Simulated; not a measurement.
**BN: further runs on the relaxed cell**

This session takes BN and sets out to see how the gap depends on the functional.

The COD entry's cell or inner coordinates are ideal or old and differ from later refinements, so a difference from it is no clean test against experiment.

Computed with the unnamed code (DFT PBE+D3(BJ), scalar-relativistic, plane waves, PAW, unless a step's input says otherwise).

2 further runs of the same task are left out: 1 that didn't finish, 1 set aside as unsound or not needed.

### Step 1. The starting structure

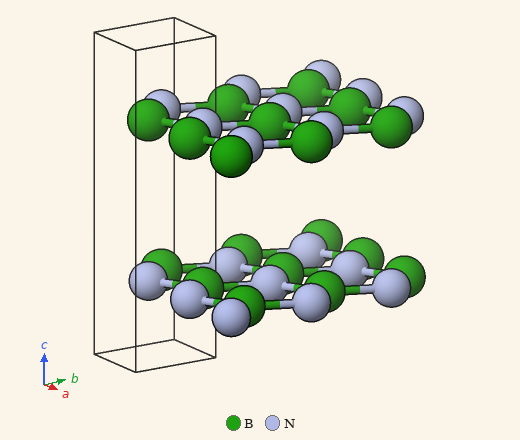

The starting structure, seen slightly off an axis (boron green, nitrogen light blue). 3×3×1 cells are drawn.

Coordinates:

```cif
data_structure
_symmetry_space_group_name_H-M 'P 1'
_symmetry_Int_Tables_number 1
_cell_length_a 2.5064
_cell_length_b 2.5064
_cell_length_c 6.6141
_cell_angle_alpha 90.000
_cell_angle_beta 90.000
_cell_angle_gamma 120.000
_cell_volume 35.98
loop_
_atom_site_label
_atom_site_type_symbol
_atom_site_fract_x
_atom_site_fract_y
_atom_site_fract_z
_atom_site_occupancy
B1 B 0.33333 0.66667 0.25000 1
B2 B 0.66667 0.33333 0.75000 1
N1 N 0.33333 0.66667 0.75000 1
N2 N 0.66667 0.33333 0.25000 1
```

It is the result of an earlier relaxation at this level (volume 9.00 Å³/atom; gap on the mesh: 4.27 eV).

### Step 2. The same geometry with HSE06

File input.yaml:

```yaml
crystal:
  lattice:
    - [2.5064254183, 0.0, 0.0]
    - [-1.2532127092, 2.170628085, 0.0]
    - [0.0, 0.0, 6.6141241205]
  atoms:
    - { symbol: B, position: [0.3333333333, 0.6666666667, 0.25] }
    - { symbol: B, position: [0.6666666667, 0.3333333333, 0.75] }
    - { symbol: "N", position: [0.3333333333, 0.6666666667, 0.75] }
    - { symbol: "N", position: [0.6666666667, 0.3333333333, 0.25] }
basis:
  ecutwfc: 420
kpoints:
  mp_grid: { grid: [12, 12, 4] }
  band_path:
    path:
      - [[0.0, 0.0, 0.0], [0.5, 0.0, 0.0], [0.33333333, 0.33333333, 0.0], [0.0, 0.0, 0.0], [0.0, 0.0, 0.5], [0.5, 0.0, 0.5], [0.33333333, 0.33333333, 0.5], [0.0, 0.0, 0.5]]
      - [[0.5, 0.0, 0.5], [0.5, 0.0, 0.0]]
      - [[0.33333333, 0.33333333, 0.5], [0.33333333, 0.33333333, 0.0]]
    npoints: 4
hamiltonian:
  xc: hse06
scf:
  occupations: { method: gaussian, width: 0.02 }
output:
  forces: true
  stress: true
  eigenvalues: true
  populations: true
  dos: { projected: true, de: 0.02 }
  bader: false
  write_density: true
  write_potential: true
  elf: true
  volumetric_format: npy
```

Run with:

```console
$ dft run input.yaml --threads 2 --pin off --max-ram 5120MiB --backend cpu --events-out ev --progress --plain --runs-dir out
```

Standard output:

```text
Warning: output.stress: scf.convergence.dr2_threshold = 1e-7 eV (the SCF's general default) is looser than the 4e-10 eV advised for a printed stress (1e-10 eV for each atom of the cell: 4). What an SCF threshold leaves in a stress goes as its square root, and in the free energy as the threshold itself, and one threshold admits the most on a small cell: of the crystals measured, under no hybrid functional and no lock of the moments, on runs that ended without the residual-converged pass, on stresses that held no estimate of that error, the worst erred by over 100 MPa in a component at 1e-7 eV an atom and by under 5 at 1e-10. Set scf.convergence.dr2_threshold to 4e-10 eV or tighter. The threshold is an SCF's pass mark: one that does not reach it within its budget of iterations ends unconverged, or closes short of it on a stop that the run arms, and scf.convergence.dr2_threshold's page says what that costs each kind of run
Warning: output.stress: scf.exx.energy_threshold = 1e-6 eV is looser than the 4e-8 eV advised for a stress under a hybrid functional (1e-8 eV for each atom of the cell: 4). Every SCF of the exchange loop can meet its threshold on dr2 while the loop round them stops early: no threshold on dr2 bounds what that leaves in the stress. Set scf.exx.energy_threshold to 4e-8 eV or tighter. The threshold is the loop's pass mark: a loop that does not reach it within its budget of cycles ends unconverged, and scf.exx.energy_threshold's page has the law
Warning: RAYON_NUM_THREADS=2 ignored (pool sized by the plan → 2); use --threads N
Engine: dft, aarch64-unknown-linux-gnu
Pseudopotentials: kind: paw
Pseudopotential: B, paw, valence charge 3, recommended cutoff 420 eV (normal), B.paw
Pseudopotential: N, paw, valence charge 5, recommended cutoff 420 eV (normal), N.paw
Functional definition: HSE06
  parameter a = 0.25
  parameter omega = 0.11/bohr
  exchange = pbe_x - a*pbe_x_sr(omega) + a*exact_x_sr(omega)
  correlation = pbe_c
Crystal: 4 atoms, lattice volume = 35.984 Å³
Basis set: ecut = 420 eV, 713 PW (Γ), exchange–correlation on 36×36×90 points (8 copies of the dense FFT grid, shifted against one another)
Bands: 12, of which v1, the nominal top of the filled ones, is band 8 counted from 1 (7 counted from 0)
Symmetry: 24 space group operations
Space group: P63/mmc (ITA 194), of the structure as read, at distance tolerance 3.3e-5 Å
k-points: 57 of 576
Non-local potential: B, projectors of the file, l = 0: 2, l = 1: 2, l = 2: 1
Non-local potential: N, projectors of the file, l = 0: 2, l = 1: 2, l = 2: 1
PAW form: soft (Blöchl's): semilocal exchange-correlation on the pseudo side does not see the compensation charge
PAW frozen core: B, regenerated for the run's functional, and the local potential with it (the file was generated under x = pbe(κ = 0.804, μ = 0.2195149727645171), c = pbe(β = 0.06672455060314922))
PAW frozen core: N, regenerated for the run's functional, and the local potential with it (the file was generated under x = pbe(κ = 0.804, μ = 0.2195149727645171), c = pbe(β = 0.06672455060314922))
PAW one-centre angular grid: B, 110 points (default); XC on 64 Gauss nodes
PAW one-centre angular grid: N, 110 points (default); XC on 64 Gauss nodes
Initial density: superposition of atomic densities (neutral atoms: chi_scale 0, normalization atom), corrected by the library's trained network
Initial wavefunctions: pseudopotential atomic-orbital guess
Functional: x = pbe(κ = 0.804, μ = 0.2195149727645171), c = pbe(β = 0.06672455060314922), warm-up for x = pbe(κ = 0.804, μ = 0.2195149727645171) + 0.25 (exact − pbe) at short range (hse, ω = 0.20786987370883472 Å⁻¹), c = pbe(β = 0.06672455060314922); HSE06 as pw.x's `hse` composes it (authors' and Libxc's form: `xc: wpbeh`)
SCF iter   1: F=—  HF=-1084.802959 eV  |F-HF|=—  |Δ(HF+E_count)|=         —  Δρ=1.52e-3  dr2=2.40e-4  ethr=1.77e-3  ⟨swp⟩=2.0  Hψ=4903  notcnv=0
preconditioner: auto → none  [insulator: Δε(μ)=4.267 eV  Ē_g=15.823 eV  σ=0.020 eV  W_gap=1.00  n_scr=4 (ndim 8)  ℏωp=24.8 eV  f_vac=0.020  D(μ)=0.00/eV (n_scr^D=0)]
SCF iter   2: F=-1084.804323 eV  HF=-1084.803963 eV  |F-HF|=3.60e-4  |Δ(HF+E_count)|=   1.00e-3  Δρ=7.42e-4  dr2=3.83e-5  ethr=1.50e-6  ⟨swp⟩=3.8  Hψ=1922  notcnv=0  defer=21
SCF 1 stopped early in 2 iterations: F = -1084.804323 eV  dr2 = 3.83e-5
Initial density: handed on by an earlier stage of this run
Initial wavefunctions: those handed on with the density
Functional: x = pbe(κ = 0.804, μ = 0.2195149727645171) + 0.25 (exact − pbe) at short range (hse, ω = 0.20786987370883472 Å⁻¹), c = pbe(β = 0.06672455060314922); HSE06 as pw.x's `hse` composes it (authors' and Libxc's form: `xc: wpbeh`)
Exchange kernel: α = 0.2500, screened, ω = 0.2079 Å⁻¹, Wigner–Seitz truncation, v(0) = 1046.9189 eV·Å³, q-mesh 12×12×4, nearest image of the exchange supercell L = 26.46 Å, pair-density grid 15×15×32, without the augmentation charges, whose exchange is taken in its separable form by FFT convolution over the k-point mesh (sized by the pseudopotential files, 15×15×45 at the most), smooth part of the exact exchange by density-matrix convolution
Frozen-core exchange: fock
SCF iter   1: F=—  HF=-1085.034025 eV  |F-HF|=—  |Δ(HF+E_count)|=         —  Δρ=7.78e-3  dr2=1.41e-2  ethr=2.40e-6  ⟨swp⟩=8.2  Hψ=3664  notcnv=0
preconditioner: auto → none  [insulator: Δε(μ)=5.583 eV  Ē_g=18.092 eV  σ=0.020 eV  W_gap=1.00  n_scr=4 (ndim 8)  ℏωp=24.8 eV  f_vac=0.020  D(μ)=0.00/eV (n_scr^D=0)]
SCF iter   2: F=—  HF=-1085.029284 eV  |F-HF|=—  |Δ(HF+E_count)|=   4.74e-3  Δρ=3.63e-3  dr2=2.38e-3  ethr=2.40e-6  ⟨swp⟩=4.0  Hψ=2148  notcnv=0
SCF iter   3: F=—  HF=-1085.034349 eV  |F-HF|=—  |Δ(HF+E_count)|=   5.07e-3  Δρ=1.73e-3  dr2=9.48e-4  ethr=2.40e-6  ⟨swp⟩=3.6  Hψ=1997  notcnv=0  defer=4
iter 4 solved again at ethr=7.16e-8 eV; its pass at ethr=2.40e-6 eV (dr2=1.15e-5 eV) is discarded
SCF iter   4: F=—  HF=-1085.034057 eV  |F-HF|=—  |Δ(HF+E_count)|=   2.92e-4  Δρ=2.34e-4  dr2=2.60e-5  ethr=7.16e-8  ⟨swp⟩=2.0  Hψ=2832  notcnv=0
SCF iter   5: F=—  HF=-1085.034146 eV  |F-HF|=—  |Δ(HF+E_count)|=   8.87e-5  Δρ=2.27e-4  dr2=1.54e-5  ethr=7.16e-8  ⟨swp⟩=3.4  Hψ=1663  notcnv=0
SCF iter   6: F=-1085.034142 eV  HF=-1085.034142 eV  |F-HF|=1.05e-7  |Δ(HF+E_count)|=   4.24e-6  Δρ=3.08e-5  dr2=1.19e-6  ethr=7.16e-8  ⟨swp⟩=3.0  Hψ=1324  notcnv=0
SCF 2 stopped early in 6 iterations: F = -1085.034142 eV  dr2 = 1.19e-6
hybrid outer 1: dexx = +6.463e-3 eV, tail = 1.31e-5 eV
Exchange kernel: α = 0.2500, screened, ω = 0.2079 Å⁻¹, Wigner–Seitz truncation, v(0) = 1046.9189 eV·Å³, q-mesh 12×12×4, nearest image of the exchange supercell L = 26.46 Å, pair-density grid 15×15×32, without the augmentation charges, whose exchange is taken in its separable form by FFT convolution over the k-point mesh (sized by the pseudopotential files, 15×15×45 at the most), smooth part of the exact exchange by density-matrix convolution
Frozen-core exchange: fock
SCF iter   1: F=—  HF=-1085.034220 eV  |F-HF|=—  |Δ(HF+E_count)|=         —  Δρ=4.27e-5  dr2=3.45e-7  ethr=4.11e-7  ⟨swp⟩=4.9  Hψ=1855  notcnv=0
preconditioner: auto → none  [insulator: Δε(μ)=5.586 eV  Ē_g=18.098 eV  σ=0.020 eV  W_gap=1.00  n_scr=4 (ndim 8)  ℏωp=24.8 eV  f_vac=0.020  D(μ)=0.00/eV (n_scr^D=0)]
SCF iter   2: F=—  HF=-1085.034220 eV  |F-HF|=—  |Δ(HF+E_count)|=   5.39e-8  Δρ=1.11e-5  dr2=2.26e-8  ethr=2.06e-9  ⟨swp⟩=3.1  Hψ=1548  notcnv=0
SCF iter   3: F=-1085.034220 eV  HF=-1085.034220 eV  |F-HF|=2.55e-10  |Δ(HF+E_count)|=   9.54e-9  Δρ=3.26e-6  dr2=9.77e-9  ethr=8.24e-11  ⟨swp⟩=3.2  Hψ=1643  notcnv=0
SCF 3 converged in 3 iterations: F = -1085.034220 eV  dr2 = 9.77e-9
  Residual-converged pass: ⟨swp⟩=3.0  Hψ=1286  notcnv=0  max |occ|·‖R‖ = 2.4e-6 eV (tolerance 2.4e-6 eV)  dr2=9.84e-9  dr2_onsite=2.04e-10  max |Δocc| = 0.0e0
hybrid outer 2: dexx = +1.486e-7 eV, tail = 2.33e-8 eV, Δε = 2.00e-3 eV (about 9.43e-5 eV left of the loop's levels)
NSCF: frozen V_eff on 39 k-points
```

It took 4.4 min on 2 threads of Arm Neoverse V2, shared host.

It was stopped at the time limit.

### Step 3. The same geometry with HSE06

input.yaml: that of step 2 with these lines changed.

```diff
@@ -14,8 +14,2 @@
   mp_grid: { grid: [12, 12, 4] }
-  band_path:
-    path:
-      - [[0.0, 0.0, 0.0], [0.5, 0.0, 0.0], [0.33333333, 0.33333333, 0.0], [0.0, 0.0, 0.0], [0.0, 0.0, 0.5], [0.5, 0.0, 0.5], [0.33333333, 0.33333333, 0.5], [0.0, 0.0, 0.5]]
-      - [[0.5, 0.0, 0.5], [0.5, 0.0, 0.0]]
-      - [[0.33333333, 0.33333333, 0.5], [0.33333333, 0.33333333, 0.0]]
-    npoints: 4
 hamiltonian:
```

Run with:

```console
$ dft run input.yaml --threads 2 --pin off --max-ram 5120MiB --backend cpu --events-out ev --progress --plain --runs-dir out
```

Standard output:

```text
Warning: output.stress: scf.convergence.dr2_threshold = 1e-7 eV (the SCF's general default) is looser than the 4e-10 eV advised for a printed stress (1e-10 eV for each atom of the cell: 4). What an SCF threshold leaves in a stress goes as its square root, and in the free energy as the threshold itself, and one threshold admits the most on a small cell: of the crystals measured, under no hybrid functional and no lock of the moments, on runs that ended without the residual-converged pass, on stresses that held no estimate of that error, the worst erred by over 100 MPa in a component at 1e-7 eV an atom and by under 5 at 1e-10. Set scf.convergence.dr2_threshold to 4e-10 eV or tighter. The threshold is an SCF's pass mark: one that does not reach it within its budget of iterations ends unconverged, or closes short of it on a stop that the run arms, and scf.convergence.dr2_threshold's page says what that costs each kind of run
Warning: output.stress: scf.exx.energy_threshold = 1e-6 eV is looser than the 4e-8 eV advised for a stress under a hybrid functional (1e-8 eV for each atom of the cell: 4). Every SCF of the exchange loop can meet its threshold on dr2 while the loop round them stops early: no threshold on dr2 bounds what that leaves in the stress. Set scf.exx.energy_threshold to 4e-8 eV or tighter. The threshold is the loop's pass mark: a loop that does not reach it within its budget of cycles ends unconverged, and scf.exx.energy_threshold's page has the law
Warning: RAYON_NUM_THREADS=2 ignored (pool sized by the plan → 2); use --threads N
[... 9 set-up lines as earlier in the session ...]
Crystal: 4 atoms, lattice volume = 35.984 Å³
Basis set: ecut = 420 eV, 713 PW (Γ), exchange–correlation on 36×36×90 points (8 copies of the dense FFT grid, shifted against one another)
Bands: 12, of which v1, the nominal top of the filled ones, is band 8 counted from 1 (7 counted from 0)
[... 2 set-up lines as earlier in the session ...]
k-points: 57 of 576
[... 10 set-up lines as earlier in the session ...]
SCF iter   1: F=—  HF=-1084.802959 eV  |F-HF|=—  |Δ(HF+E_count)|=         —  Δρ=1.52e-3  dr2=2.40e-4  ethr=1.77e-3  ⟨swp⟩=2.0  Hψ=4903  notcnv=0
preconditioner: auto → none  [insulator: Δε(μ)=4.267 eV  Ē_g=15.823 eV  σ=0.020 eV  W_gap=1.00  n_scr=4 (ndim 8)  ℏωp=24.8 eV  f_vac=0.020  D(μ)=0.00/eV (n_scr^D=0)]
SCF iter   2: F=-1084.804323 eV  HF=-1084.803963 eV  |F-HF|=3.60e-4  |Δ(HF+E_count)|=   1.00e-3  Δρ=7.42e-4  dr2=3.83e-5  ethr=1.50e-6  ⟨swp⟩=3.8  Hψ=1922  notcnv=0  defer=21
SCF 1 stopped early in 2 iterations: F = -1084.804323 eV  dr2 = 3.83e-5
[... 3 set-up lines as earlier in the session ...]
Exchange kernel: α = 0.2500, screened, ω = 0.2079 Å⁻¹, Wigner–Seitz truncation, v(0) = 1046.9189 eV·Å³, q-mesh 12×12×4, nearest image of the exchange supercell L = 26.46 Å, pair-density grid 15×15×32, without the augmentation charges, whose exchange is taken in its separable form by FFT convolution over the k-point mesh (sized by the pseudopotential files, 15×15×45 at the most), smooth part of the exact exchange by density-matrix convolution
Frozen-core exchange: fock
SCF iter   1: F=—  HF=-1085.034025 eV  |F-HF|=—  |Δ(HF+E_count)|=         —  Δρ=7.78e-3  dr2=1.41e-2  ethr=2.40e-6  ⟨swp⟩=8.2  Hψ=3664  notcnv=0
preconditioner: auto → none  [insulator: Δε(μ)=5.583 eV  Ē_g=18.092 eV  σ=0.020 eV  W_gap=1.00  n_scr=4 (ndim 8)  ℏωp=24.8 eV  f_vac=0.020  D(μ)=0.00/eV (n_scr^D=0)]
SCF iter   2: F=—  HF=-1085.029284 eV  |F-HF|=—  |Δ(HF+E_count)|=   4.74e-3  Δρ=3.63e-3  dr2=2.38e-3  ethr=2.40e-6  ⟨swp⟩=4.0  Hψ=2148  notcnv=0
SCF iter   3: F=—  HF=-1085.034349 eV  |F-HF|=—  |Δ(HF+E_count)|=   5.07e-3  Δρ=1.73e-3  dr2=9.48e-4  ethr=2.40e-6  ⟨swp⟩=3.6  Hψ=1997  notcnv=0  defer=4
iter 4 solved again at ethr=7.16e-8 eV; its pass at ethr=2.40e-6 eV (dr2=1.15e-5 eV) is discarded
SCF iter   4: F=—  HF=-1085.034057 eV  |F-HF|=—  |Δ(HF+E_count)|=   2.92e-4  Δρ=2.34e-4  dr2=2.60e-5  ethr=7.16e-8  ⟨swp⟩=2.0  Hψ=2832  notcnv=0
SCF iter   5: F=—  HF=-1085.034146 eV  |F-HF|=—  |Δ(HF+E_count)|=   8.87e-5  Δρ=2.27e-4  dr2=1.54e-5  ethr=7.16e-8  ⟨swp⟩=3.4  Hψ=1663  notcnv=0
SCF iter   6: F=-1085.034142 eV  HF=-1085.034142 eV  |F-HF|=1.05e-7  |Δ(HF+E_count)|=   4.24e-6  Δρ=3.08e-5  dr2=1.19e-6  ethr=7.16e-8  ⟨swp⟩=3.0  Hψ=1324  notcnv=0
SCF 2 stopped early in 6 iterations: F = -1085.034142 eV  dr2 = 1.19e-6
hybrid outer 1: dexx = +6.463e-3 eV, tail = 1.31e-5 eV
Exchange kernel: α = 0.2500, screened, ω = 0.2079 Å⁻¹, Wigner–Seitz truncation, v(0) = 1046.9189 eV·Å³, q-mesh 12×12×4, nearest image of the exchange supercell L = 26.46 Å, pair-density grid 15×15×32, without the augmentation charges, whose exchange is taken in its separable form by FFT convolution over the k-point mesh (sized by the pseudopotential files, 15×15×45 at the most), smooth part of the exact exchange by density-matrix convolution
Frozen-core exchange: fock
SCF iter   1: F=—  HF=-1085.034220 eV  |F-HF|=—  |Δ(HF+E_count)|=         —  Δρ=4.27e-5  dr2=3.45e-7  ethr=4.11e-7  ⟨swp⟩=4.9  Hψ=1855  notcnv=0
preconditioner: auto → none  [insulator: Δε(μ)=5.586 eV  Ē_g=18.098 eV  σ=0.020 eV  W_gap=1.00  n_scr=4 (ndim 8)  ℏωp=24.8 eV  f_vac=0.020  D(μ)=0.00/eV (n_scr^D=0)]
SCF iter   2: F=—  HF=-1085.034220 eV  |F-HF|=—  |Δ(HF+E_count)|=   5.39e-8  Δρ=1.11e-5  dr2=2.26e-8  ethr=2.06e-9  ⟨swp⟩=3.1  Hψ=1548  notcnv=0
SCF iter   3: F=-1085.034220 eV  HF=-1085.034220 eV  |F-HF|=2.55e-10  |Δ(HF+E_count)|=   9.54e-9  Δρ=3.26e-6  dr2=9.77e-9  ethr=8.24e-11  ⟨swp⟩=3.2  Hψ=1643  notcnv=0
SCF 3 converged in 3 iterations: F = -1085.034220 eV  dr2 = 9.77e-9
  Residual-converged pass: ⟨swp⟩=3.0  Hψ=1286  notcnv=0  max |occ|·‖R‖ = 2.4e-6 eV (tolerance 2.4e-6 eV)  dr2=9.84e-9  dr2_onsite=2.04e-10  max |Δocc| = 0.0e0
hybrid outer 2: dexx = +1.486e-7 eV, tail = 2.33e-8 eV, Δε = 2.00e-3 eV (about 9.43e-5 eV left of the loop's levels)
hybrid SCF converged: 2 outer / 9 inner (+2 warm-up), last move |dexx| = 1.49e-7 eV, tail = 2.33e-8 eV
Stability not checked: this state was not tested for a lower state beside it, because the functional holds exact exchange (a hybrid, or Hartree-Fock), whose exchange loop this test does not read (fock_operator; see scf.lower_state_search)
Free energy (F): -1085.034220 eV
Frozen-core exchange: fock
Harris-Foulkes:  -1085.034220 eV  (|F-HF|=2.55e-10)
Internal energy: -1085.034220 eV  (E = F + TS)
E sigma→0 (E₀):  -1085.034220 eV
Fermi energy:    6.747254 eV
--- Per-component energies (eV) ---
  E_band       = -62.355440
  E_kinetic    = 366.679770
  E_local      = -686.709236  (includes V_loc(G=0)·N_el)
  E_nonlocal   = 113.598177
  E_hartree    = 221.779114
  E_xc         = -149.212938
  E_vxc        = -183.327146  (∫ρ·V_xc dr)
  E_exx        = -38.755401  (= α·E_x^exact, valence–valence)
  E_paw        = -410.207790  (= ΣΔE_a)
  E_vpaw       = -38.645783  (= ΣTr[D̂ρ^β])
  E_aug_tail   = 0.000203  (compensation charges beyond the density's cutoff)
  E_ewald      = -502.136712
  E_core_change = -0.069406  (= ΣΔE_core)
  E_smearing   = -0.000000  (= −TS)
  E_closure    = -0.000000  (closes the sum)
  Σ components = -1085.034220   (vs F -1085.034220, Δ=2.27e-13)
--- Forces (eV/Å), atoms counted from 1 ---
  atom   1  B     -0.00000000    -0.00000000    -0.00000000
  atom   2  B      0.00000000     0.00000000     0.00000000
  atom   3  N     -0.00000000     0.00000000     0.00000000
  atom   4  N      0.00000000     0.00000000    -0.00000000
  max |Σ_I F_I| component: 1.48e-16 eV/Å
--- Stress (GPa, compression-positive) ---
       -4.789073      -0.000000       0.000000
       -0.000000      -4.789073       0.000000
        0.000000       0.000000       2.510435
  P = ⅓ Tr σ = -2.3559 GPa (-23.559 kbar)
--- Band table (eV; the first three rows and the last of 57) ---
  k-point 0: bands = ["-15.6218", "-15.3018", "-2.8273", "-0.4873", "2.3752", "2.3752", "2.4174", "2.4174", "10.4183", "16.0439", "17.2470", "17.2470"]
  k-point 1: bands = ["-15.5773", "-15.3512", "-2.5396", "-0.9057", "2.3816", "2.3816", "2.4118", "2.4118", "11.1748", "14.9958", "17.2680", "17.2680"]
  k-point 2: bands = ["-15.4669", "-15.4669", "-1.7849", "-1.7849", "2.3964", "2.3964", "2.3964", "2.3964", "12.9927", "12.9927", "17.3185", "17.3185"]
  k-point 56: bands = ["-11.5140", "-11.5140", "-4.6642", "-4.6642", "-3.9922", "-3.9922", "3.9546", "3.9546", "10.0021", "10.0021", "17.2535", "17.2535"]
--- Löwdin populations: 4 sites ---
  site symbol       q [e]
     0      B      2.5656
     1      B      2.5656
     2      N      5.3752
     3      N      5.3752
  spilling = 0.007393 (of n_electrons = 16.000000)
```

Run time: 30 s. Hardware: 2 threads of Arm Neoverse V2, shared host; peak memory 2.1 GiB.

Site by site:

| atom | Löwdin electrons |
| --- | --- |
| B1 | 2.57 |
| B2 | 2.57 |
| N3 | 5.38 |
| N4 | 5.38 |

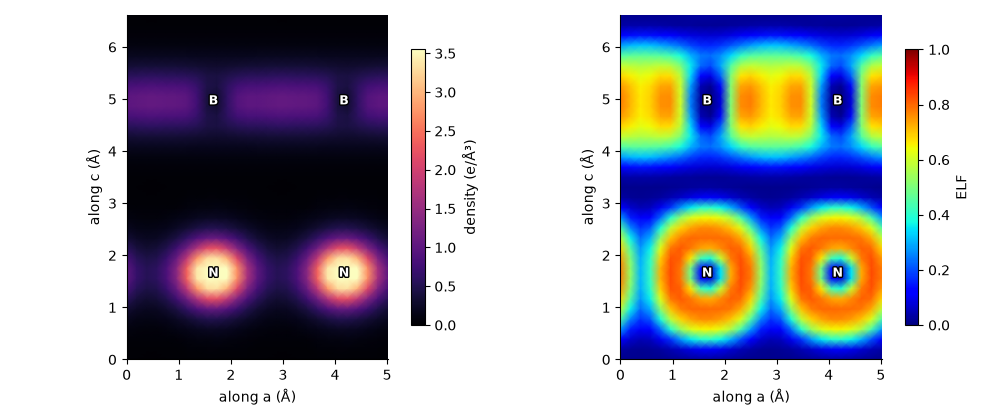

Density (left) and ELF (right) in a lattice plane of the grid's cell (edges 2.51 and 6.61 Å, at 0.333 of the third edge), which holds B and N. Only atoms in the plane are labelled. Both are smooth fields of the valence electrons: close to the nuclei they are not physical.

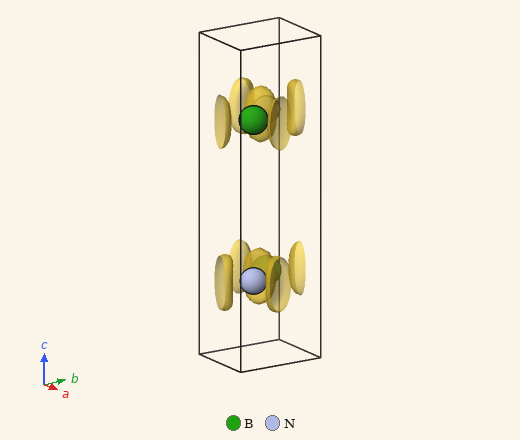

Surface of ELF = 0.85, drawn in one cell.

The highest ELF values outside the cores: 0.93 on the B–N line, 0.6 Å from B.

(Part 1 of 2 ends here.)
